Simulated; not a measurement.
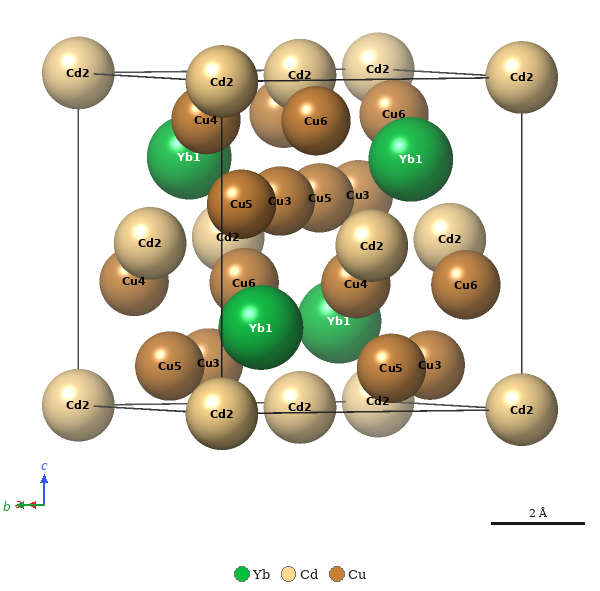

Fig. 1: The structure (spheres-only view of the cell 4 times as large as that of the calculation, set on its symmetry axes, seen at an oblique angle; atoms are numbered from 1 in the order of the input). An atom can appear more than once, as a periodic image.

## YbCdCu4: single-point calculation

- system: YbCdCu4 (F-43m, 6 atoms in the cell)
- method: DFT PBE, scalar-relativistic, plane waves, PAW, no spin polarisation

The structure derives from an entry of the Crystallography Open Database. Figures and captions count atoms from 1; the log counts them from 0 in places.

**Input file**
```yaml
crystal:
  lattice:
    - [0.0, 3.57734551, 3.57734551]
    - [3.57734551, 0.0, 3.57734551]
    - [3.57734551, 3.57734551, 0.0]
  atoms:
    - { symbol: Yb, position: [0.25, 0.25, 0.25] }
    - { symbol: Cd, position: [0.0, 0.0, 0.0] }
    - { symbol: Cu, position: [0.62587, 0.12239, 0.62587] }
    - { symbol: Cu, position: [0.62587, 0.62587, 0.12239] }
    - { symbol: Cu, position: [0.62587, 0.62587, 0.62587] }
    - { symbol: Cu, position: [0.12239, 0.62587, 0.62587] }
basis:
  ecutwfc: 420
kpoints:
  mp_grid: { grid: [4, 4, 4] }
hamiltonian:
  xc: pbe
scf:
  occupations: { method: gaussian, width: 0.1 }
output:
  forces: true
  stress: true
  eigenvalues: true
```

Run on 8 threads of Arm Neoverse V1, 24 GiB of memory available, shared host.

Launched with:
```bash
dft run input.yaml --threads 8 --pin off --max-ram 14336MiB --backend cpu --events-out ev --progress --plain --runs-dir out
```

**Output**
```
Engine: dft, aarch64-unknown-linux-gnu
Pseudopotentials: kind: paw
Pseudopotential: Yb, paw, valence charge 24, recommended cutoff 420 eV (normal), Yb.paw
Pseudopotential: Cd, paw, valence charge 20, recommended cutoff 420 eV (normal), Cd.paw
Pseudopotential: Cu, paw, valence charge 19, recommended cutoff 420 eV (normal), Cu.paw
Functional definition: PBE
  parameter kappa = 0.804
  parameter beta = 0.06672455060314922
  exchange = pbe_x(kappa = kappa, mu = beta*pi^2/3)
  correlation = pbe_c(beta = beta)
Crystal: 6 atoms, lattice volume = 91.561 Å³
Basis set: ecut = 420 eV, 1807 PW (Γ), exchange–correlation on 72×72×72 points (8 copies of the dense FFT grid, shifted against one another)
Bands: 72, of which v1, the nominal top of the filled ones, is band 60 counted from 1 (59 counted from 0)
Symmetry: 24 space group operations
Space group: F-43m (ITA 216), of the structure as read, at distance tolerance 4.5e-5 Å
k-points: 8 of 64 (time reversal used)
Non-local potential: Yb, projectors of the file, l = 0: 3, l = 1: 2, l = 2: 2, l = 3: 3
Non-local potential: Cd, projectors of the file, l = 0: 3, l = 1: 2, l = 2: 2, l = 3: 1
Non-local potential: Cu, projectors of the file, l = 0: 3, l = 1: 2, l = 2: 3, l = 3: 1
PAW form: soft (Blöchl's): semilocal exchange-correlation on the pseudo side does not see the compensation charge
PAW one-centre angular grid: Yb, 590 points (default); XC on 64 Gauss nodes
PAW one-centre angular grid: Cd, 590 points (default); XC on 64 Gauss nodes
PAW one-centre angular grid: Cu, 590 points (default); XC on 64 Gauss nodes
Initial density: superposition of atomic densities (neutral atoms: chi_scale 0, normalization atom), corrected by the library's trained network
Initial wavefunctions: pseudopotential atomic-orbital guess
Functional: x = pbe(κ = 0.804, μ = 0.2195149727645171), c = pbe(β = 0.06672455060314922)
SCF iter   1: F=—  HF=-48551.059185 eV  |F-HF|=—  |Δ(HF+E_count)|=         —  Δρ=2.43e-3  dr2=4.00e-3  ethr=1.77e-3  ⟨swp⟩=5.2  Hψ=2316  notcnv=0  defer=10
preconditioner: auto → Kerker (q_TF=auto, 2.854 Å⁻¹)  [metal: Δε(μ)=0.077 eV  Ē_g=10.103 eV  σ=0.100 eV  W_gap=0.38  n_scr=26 (ndim 8)  ℏωp=34.3 eV  f_vac=0.000  D(μ)=9.34/eV (n_scr^D=112)]
SCF iter   2: F=—  HF=-48551.057898 eV  |F-HF|=—  |Δ(HF+E_count)|=   1.29e-3  Δρ=8.76e-4  dr2=8.79e-4  ethr=3.33e-6  ⟨swp⟩=2.5  Hψ=1143  notcnv=0  defer=14
SCF iter   3: F=—  HF=-48551.057739 eV  |F-HF|=—  |Δ(HF+E_count)|=   1.59e-4  Δρ=5.48e-4  dr2=3.16e-4  ethr=7.32e-7  ⟨swp⟩=2.2  Hψ=736  notcnv=0  defer=14
SCF iter   4: F=—  HF=-48551.057691 eV  |F-HF|=—  |Δ(HF+E_count)|=   4.84e-5  Δρ=1.68e-4  dr2=2.24e-5  ethr=2.63e-7  ⟨swp⟩=2.0  Hψ=778  notcnv=0  defer=14
SCF iter   5: F=—  HF=-48551.057732 eV  |F-HF|=—  |Δ(HF+E_count)|=   4.09e-5  Δρ=4.91e-5  dr2=3.49e-6  ethr=1.86e-8  ⟨swp⟩=2.0  Hψ=953  notcnv=0  defer=14
SCF iter   6: F=—  HF=-48551.057731 eV  |F-HF|=—  |Δ(HF+E_count)|=   7.52e-7  Δρ=2.53e-5  dr2=8.22e-7  ethr=2.91e-9  ⟨swp⟩=2.0  Hψ=893  notcnv=0  defer=14
SCF iter   7: F=-48551.057731 eV  HF=-48551.057731 eV  |F-HF|=4.39e-8  |Δ(HF+E_count)|=   7.55e-9  Δρ=4.88e-6  dr2=3.64e-8  ethr=8.33e-11  ⟨swp⟩=9.4  Hψ=3567  notcnv=0
SCF 1 converged in 7 iterations: F = -48551.057731 eV  dr2 = 3.64e-8
  greatest PAW one-centre occupation: 1.000 electrons in one spin orbital (limit 2), on the Cd atom at site 1 (counted from 0), in its partial waves of l = 0
```

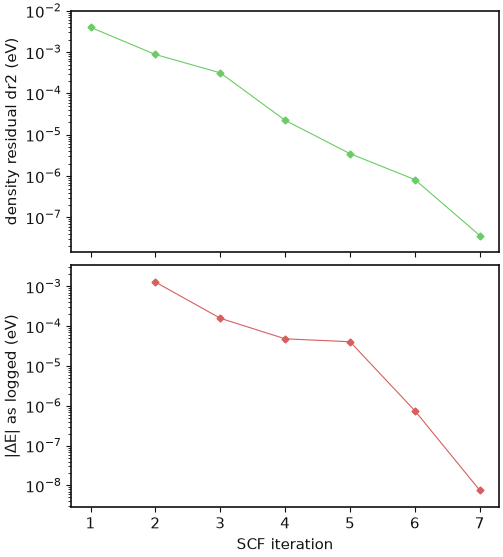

Fig. 2: Convergence of the self-consistent field: density residual dr2 and size of the energy change against the SCF iteration. The residual falls at every step.

```
SCF converged after 7 iterations
Free energy (F): -48551.057731 eV
Harris-Foulkes:  -48551.057731 eV  (|F-HF|=4.39e-8)
Internal energy: -48551.010807 eV  (E = F + TS)
E sigma→0 (E₀):  -48551.034269 eV
Entropy (-TS):   -0.046924 eV (-7.821 meV/atom)
Fermi energy:    16.326294 eV
--- Per-component energies (eV) ---
  E_band       = -1689.443549
  E_kinetic    = 2068.595970
  E_local      = -24965.194525  (includes V_loc(G=0)·N_el)
  E_nonlocal   = 2122.266618
  E_hartree    = 11094.520660
  E_xc         = -703.844249
  E_vxc        = -894.682933  (∫ρ·V_xc dr)
  E_paw        = -18075.704756  (= ΣΔE_a)
  E_vpaw       = -2209.468489  (= ΣTr[D̂ρ^β])
  E_aug_tail   = 0.001091  (compensation charges beyond the density's cutoff)
  E_ewald      = -20091.651616
  E_smearing   = -0.046924  (= −TS)
  E_closure    = -0.000000  (closes the sum)
  Σ components = -48551.057731   (vs F -48551.057731, Δ=0.00e0)
--- Forces (eV/Å), atoms counted from 1 ---
  atom   1  Yb    -0.00000000    -0.00000000     0.00000000
  atom   2  Cd    -0.00000000     0.00000000    -0.00000000
  atom   3  Cu     0.07813194    -0.07813194     0.07813194
  atom   4  Cu     0.07813194     0.07813194    -0.07813194
  atom   5  Cu    -0.07813194    -0.07813194    -0.07813194
  atom   6  Cu    -0.07813194     0.07813194     0.07813194
  max |Σ_I F_I| component: 8.33e-17 eV/Å
--- Stress (GPa, compression-positive) ---
        3.235472       0.000000      -0.000000
        0.000000       3.235472      -0.000000
        0.000000      -0.000000       3.235472
  P = ⅓ Tr σ = 3.2355 GPa (32.355 kbar)
--- Band table (eV; the first three rows and the last of 8) ---
  k-point 0: bands = ["-96.3194", "-96.3088", "-96.3088", "-96.3088", "-86.2840", "-53.7460", "-53.7054", "-53.7054", "-53.7054", "-53.6939", "-53.6939", "-53.6596", "-53.6596", "-53.6596", "-53.6424", "-53.6424", "-53.6424", "-47.3253", "-47.3253", "-47.3253", "-34.9052", "-7.2428", "-7.2428", "-7.2428", "7.7473", "7.7473", "7.7473", "7.7612", "7.7612", "7.7895", "11.5581", "12.2434", "12.2434", "12.2434", "12.6717", "12.6717", "12.6717", "12.8043", "12.8043", "13.9783", "13.9783", "13.9783", "14.0492", "14.0492", "14.0597", "14.0597", "14.0597", "14.7650", "14.7650", "14.7650", "15.6045", "15.7527", "15.7527", "15.7527", "15.9339", "15.9339", "15.9339", "16.1135", "16.1135", "16.1135", "16.3911", "17.8471", "17.8471", "19.2277", "19.8234", "19.8234", "19.8234", "23.1075", "23.1075", "23.1075", "25.1654", "25.5542"]
  k-point 1: bands = ["-96.3183", "-96.3099", "-96.3088", "-96.3088", "-86.2840", "-53.7375", "-53.7021", "-53.7021", "-53.7017", "-53.6909", "-53.6909", "-53.6644", "-53.6644", "-53.6596", "-53.6546", "-53.6439", "-53.6439", "-47.3254", "-47.3253", "-47.3253", "-34.9051", "-7.2515", "-7.2434", "-7.2434", "7.7047", "7.7274", "7.7274", "7.7777", "7.7777", "8.4495", "11.5516", "12.1687", "12.3589", "12.3589", "12.5406", "12.7927", "12.7927", "12.9586", "12.9586", "13.6933", "13.7671", "13.7671", "13.9314", "13.9314", "13.9629", "14.0535", "14.0535", "14.1148", "14.3144", "14.3144", "14.7650", "15.6571", "15.8493", "15.8493", "15.9239", "15.9333", "15.9333", "15.9406", "16.2687", "16.2687", "16.4836", "17.9181", "17.9181", "19.6600", "20.2167", "20.2167", "20.7629", "22.9414", "22.9414", "23.4613", "25.5198", "25.5198"]
  k-point 2: bands = ["-96.3168", "-96.3114", "-96.3088", "-96.3088", "-86.2840", "-53.7289", "-53.7000", "-53.7000", "-53.6864", "-53.6803", "-53.6803", "-53.6786", "-53.6760", "-53.6760", "-53.6596", "-53.6450", "-53.6450", "-47.3254", "-47.3253", "-47.3253", "-34.9049", "-7.2600", "-7.2440", "-7.2440", "7.6587", "7.7297", "7.7297", "7.7735", "7.7735", "9.9957", "10.3279", "12.2625", "12.5016", "12.5016", "12.5857", "12.9704", "12.9704", "13.1249", "13.2953", "13.3359", "13.3359", "13.4029", "13.4029", "13.5076", "13.5076", "13.9477", "14.0346", "14.0346", "14.1153", "14.1153", "14.7650", "15.5639", "15.8536", "15.8536", "15.9348", "15.9386", "15.9386", "15.9472", "16.4376", "16.4901", "16.4901", "18.2851", "18.2851", "18.7446", "19.6684", "19.6684", "23.8115", "24.2620", "24.3310", "24.3310", "24.7913", "24.7913"]
  k-point 7: bands = ["-96.3147", "-96.3136", "-96.3088", "-96.3088", "-86.2840", "-53.7107", "-53.7068", "-53.6939", "-53.6929", "-53.6820", "-53.6808", "-53.6780", "-53.6774", "-53.6658", "-53.6655", "-53.6512", "-53.6510", "-47.3253", "-47.3253", "-47.3253", "-34.9049", "-7.2536", "-7.2527", "-7.2476", "7.6781", "7.6784", "7.7223", "7.7601", "7.7797", "11.1030", "11.1550", "11.4290", "12.1935", "12.7439", "12.8188", "12.8271", "12.9444", "12.9962", "13.0516", "13.1832", "13.2842", "13.3425", "13.4738", "13.4761", "13.6874", "13.8119", "13.8532", "13.9474", "13.9508", "14.2604", "14.3000", "14.5573", "14.8230", "15.8986", "15.9315", "15.9335", "15.9374", "15.9385", "15.9452", "15.9690", "17.5725", "18.5320", "18.8838", "19.2313", "20.1577", "21.3537", "22.8999", "23.3596", "24.2279", "24.6724", "24.8463", "25.1333"]
```

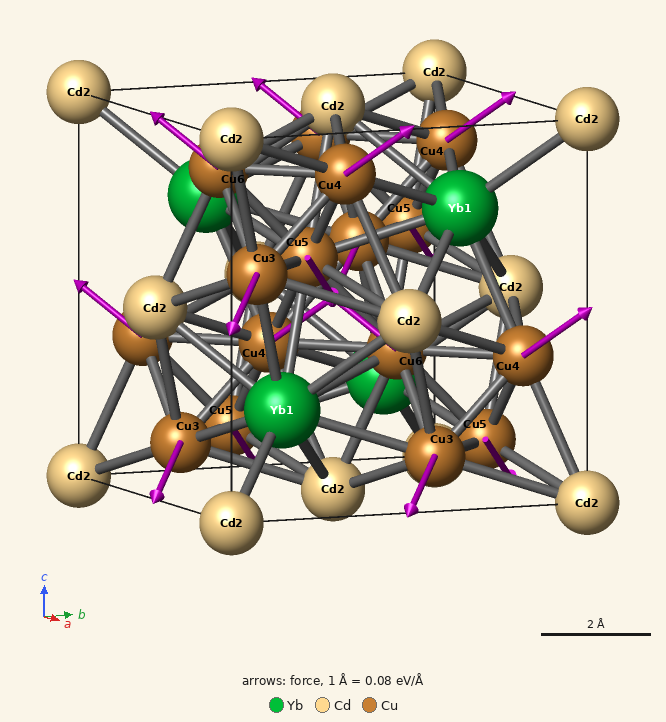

Fig. 3: Forces on the atoms as pink arrows (ball-and-stick view of the cell 4 times as large as that of the calculation, set on its symmetry axes, seen slightly off an axis; atoms are numbered from 1 in the order of the input). The largest act on all 4 Cu atoms (0.14 eV/Å). The geometry is not a stationary point of this energy.

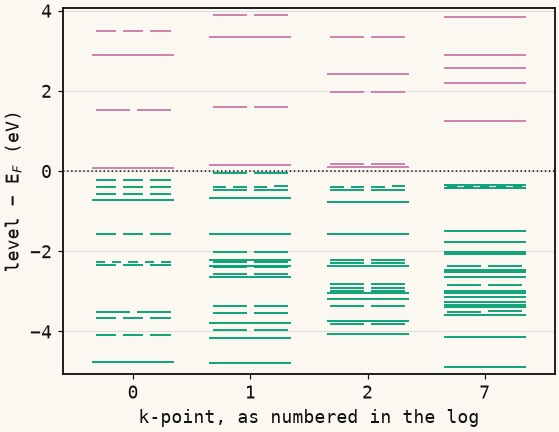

Fig. 4: Kohn–Sham levels near the Fermi level (dotted) at the few k-points that the log prints; levels within 0.02 eV of each other stand side by side. The system is metallic on the full mesh.

**Key numbers**

```json
{"quantity": "outcome", "value": "converged"}
{"quantity": "space group (tolerance 0.01 Å)", "value": "F-43m (216)"}
{"quantity": "electrons treated", "value": "120"}
{"quantity": "free energy", "value": "−48551.0577 eV"}
{"quantity": "Fermi energy", "value": "16.326 eV"}
{"quantity": "gap on the k-point mesh", "value": "none (metallic)"}
{"quantity": "pressure", "value": "3.24 GPa"}
{"quantity": "largest force (length of the vector)", "value": "0.135 eV/Å"}
{"quantity": "wall time", "value": "1 s (CPU time 6.2 s)"}
{"quantity": "peak memory", "value": "0.53 GiB"}
```
